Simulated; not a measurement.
**Run report: H2Te, geometry relaxation**

System: H2Te.
Method: RKS PBE0-D4/def2-TZVP.

Figures and captions count atoms from 1; the log counts them from 0 in places.

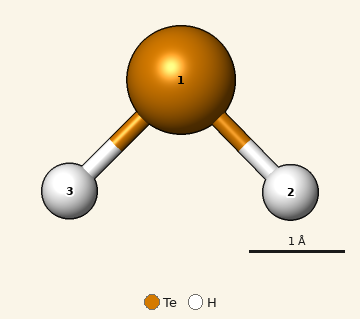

**Figure 1.** The starting structure (ball-and-stick view, seen on its broad side; atoms are numbered from 1 in the order of the input).

Input:
```yaml
crystal:
  periodic: [false, false, false]
  atoms:
    - {symbol: Te, position_ang: [-0.500379, -0.672344, 2.268613]}
    - {symbol: H, position_ang: [0.952399, -0.048554, 1.782685]}
    - {symbol: H, position_ang: [-0.058099, -0.442530, 3.857283]}
basis:
  gaussian: {orbitals: def2-TZVP}
hamiltonian: {xc: pbe0, dispersion: d4}
relax: {f_tol: 0.005, max_steps: 200}
```

Launch command:
```bash
dft run in.yaml --threads 4 --pin off --events-out ev --progress --plain --max-ram 9574MiB
```

What the program printed:
```
Functional definition: PBE0
  name "PBE0"
  cite "Adamo & Barone, J. Chem. Phys. 110, 6158 (1999) doi:10.1063/1.478522"
  cite "Perdew, Burke & Ernzerhof, Phys. Rev. Lett. 77, 3865 (1996) doi:10.1103/PhysRevLett.77.3865"
  parent pbe
  parameter a = 0.25
  parameter kappa = 0.804
  parameter beta = 0.06672455060314922
  exchange = (1 - a)*pbe_x(kappa = kappa, mu = beta*pi^2/3) + a*exact_x
  correlation = pbe_c(beta = beta)
526 factors; their error is unknown
mean field evaluation 1: about -7325.5452 eV, gradient 5.8e0 eV
mean field evaluation 2: about -7325.5997 eV, gradient 5.3e0 eV
mean field evaluation 4: about -7325.6439 eV, gradient 2.4e-1 eV
mean field evaluation 8: about -7325.8038 eV, gradient 2.1e-2 eV
mean field -7325.80380857 eV, -269.2183243567 hartree, gradient 2.3e-5 eV, S^2 0.000000; 0 other end points of the search recorded, 0 dependent functions left out
the calculation of the forces begins
reference -7325.80383097 eV, -269.2183251799 hartree; 13, 13 occupied and 49, 49 virtual orbitals, 526 factors
relax step   1: F+E_penalty+E_count = -7325.82342929 eV  Δ(F+E_penalty+E_count) = +0.000e0 eV  max|allowed force component| = 1.753e-1 eV/Å  Δτ_max = 0.0000 Å  (25 SCF iters, accepted)
these checks for a lower state are left out or cut short: starts, cluster_reference, orbital_swaps, neighbouring_geometries, increment
526 factors; their error is unknown
mean field evaluation 16: about -7325.6428 eV, gradient 1.2e0 eV
mean field -7325.80404902 eV, -269.2183331930 hartree, gradient 2.4e-5 eV, S^2 0.000000; 0 other end points of the search recorded, 0 dependent functions left out
the calculation of the forces begins
reference -7325.80407148 eV, -269.2183340187 hartree; 13, 13 occupied and 49, 49 virtual orbitals, 526 factors
relax step   2: F+E_penalty+E_count = -7325.82365277 eV  Δ(F+E_penalty+E_count) = -2.235e-4 eV  max|allowed force component| = 1.077e-1 eV/Å  Δτ_max = 0.0159 Å  (29 SCF iters, accepted)
these checks for a lower state are left out or cut short: starts, cluster_reference, orbital_swaps, neighbouring_geometries, increment
526 factors; their error is unknown
mean field -7325.80481331 eV, -269.2183612803 hartree, gradient 2.4e-5 eV, S^2 0.000000; 0 other end points of the search recorded, 0 dependent functions left out
the calculation of the forces begins
reference -7325.80483574 eV, -269.2183621046 hartree; 13, 13 occupied and 49, 49 virtual orbitals, 526 factors
relax step   3: F+E_penalty+E_count = -7325.82442716 eV  Δ(F+E_penalty+E_count) = -7.744e-4 eV  max|allowed force component| = 9.140e-4 eV/Å  Δτ_max = 0.0102 Å  (30 SCF iters, accepted)
526 factors; their error is unknown
mean field evaluation 32: about -7325.6446 eV, gradient 5.0e-1 eV
```

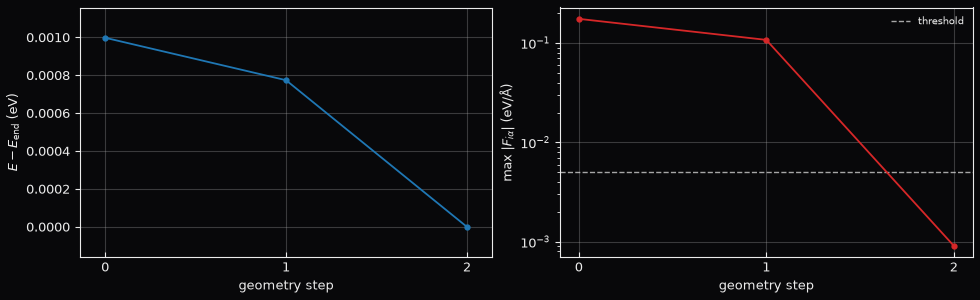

**Figure 2.** Progress of the relaxation, step by step (the first geometry is step 0 here and step 1 in the log). The largest move after the best rigid fit is that of Te1, 0.007 Å. Largest moves by element: Te 0.007 Å, H 0.006 Å. Among the contacts that change: Te1–H3 1.665 → 1.656 Å. The energy falls by 0.001 eV in 2 geometry steps. The largest force component goes from 0.18 to 0.00091 eV/Å. (Atoms are counted from 1 in the order of the input.)

```
mean field -7325.80481331 eV, -269.2183612803 hartree, gradient 2.4e-5 eV, S^2 0.000000; 1 other end points of the search recorded, 0 dependent functions left out
the calculation of the forces begins
reference -7325.80483574 eV, -269.2183621046 hartree; 13, 13 occupied and 49, 49 virtual orbitals, 526 factors
Total energy: -7325.82444959 eV, -269.2190829004 hartree
Atom 0 at    -0.497100    -0.670766     2.274913 Å, force    -0.000267    -0.000137    -0.000901 eV/Å
Atom 1 at     0.953963    -0.047997     1.777183 Å, force     0.000022     0.000009    -0.000013 eV/Å
Atom 2 at    -0.062943    -0.444665     3.856485 Å, force     0.000245     0.000128     0.000914 eV/Å
Dipole moment:     0.036979     0.016651     0.021269 e Å
```

Trajectory as extended XYZ (Å, eV, eV/Å), 3 frames, from step=1 to step=3:
```
3
Properties=species:S:1:pos:R:3:forces:R:3 step=1 energy=-7325.82343
Te   -0.5004   -0.6723    2.2686    0.0431   0.0229   0.1753
H     0.9524   -0.0486    1.7827    0.0208   0.0083  -0.0337
H    -0.0581   -0.4425    3.8573   -0.0639  -0.0312  -0.1417
3
Properties=species:S:1:pos:R:3:forces:R:3 step=2 energy=-7325.82365
Te   -0.4918   -0.6683    2.2802   -0.0473  -0.0232  -0.1077
H     0.9559   -0.0474    1.7672   -0.0086  -0.0027   0.0461
H    -0.0702   -0.4477    3.8612    0.0559   0.0258   0.0616
3
Properties=species:S:1:pos:R:3:forces:R:3 step=3 energy=-7325.82443
Te   -0.4971   -0.6708    2.2749   -0.0003  -0.0001  -0.0009
H     0.9540   -0.0480    1.7772    0.0000   0.0000   0.0000
H    -0.0629   -0.4447    3.8565    0.0002   0.0001   0.0009
```

Results in brief:

| quantity | value |
| --- | --- |
| outcome | converged |
| total energy | −7325.8244 eV |
| mean-field energy | −7325.8048 eV |
| dispersion energy | −0.0196 eV |
| SCF solution under orbital rotations | stable |
| largest force (length of the vector) at the end | 0.001 eV/Å |
| dipole moment | 0.22 D |
| hardware | 4 threads of AMD EPYC, 15 GiB of memory available, shared host |
| wall time | 0.6 s (CPU time 1.7 s) |
| peak memory | 0.51 GiB |
